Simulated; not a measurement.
# LaSF: crystal structure

LaSF, tetragonal, space group P4/nmm (No. 129), with a = 3.975 Å and c = 6.811 Å. The picture shows the structure after relaxing cell and atoms with LDA.

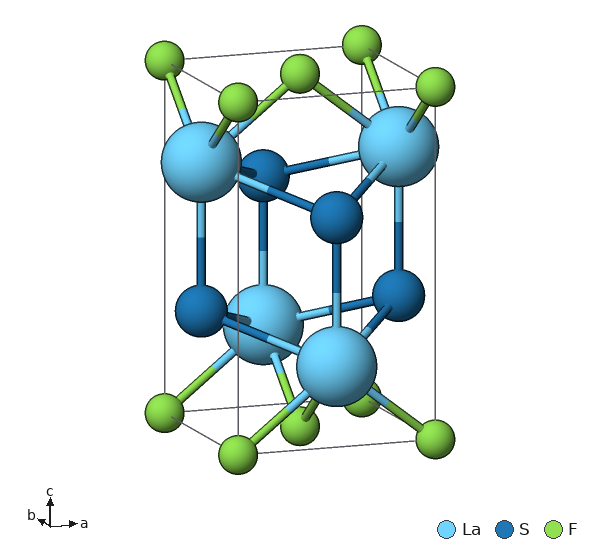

The picture shows more atoms than one cell owns: a corner is shared by eight cells, an edge by four and a face by two. That gives:

| element | place | drawn | share of each | atoms |
| --- | --- | --- | --- | --- |
| La | on a face | 4 | 1/2 | 2 |
| S | on a face | 4 | 1/2 | 2 |
| F | at a corner | 8 | 1/8 | 1 |
| F | on a face | 2 | 1/2 | 1 |

So the cell holds 2 La, 2 S and 2 F, which is two formula units of LaSF.

Its volume is 107.64 Å³ and the atoms in it weigh 379.93 u, so the density is 379.93 × 1.6605 / 107.64 = 5.86 g/cm³.

The run says nothing on whether this crystal structure is the stable one.

Run time: 42 s on 1 thread of AMD EPYC 7R43 (Zen 3), shared host (cell relaxation, LDA, LaSF, 6 atoms, k-mesh 7×7×4, cutoff 420 eV).
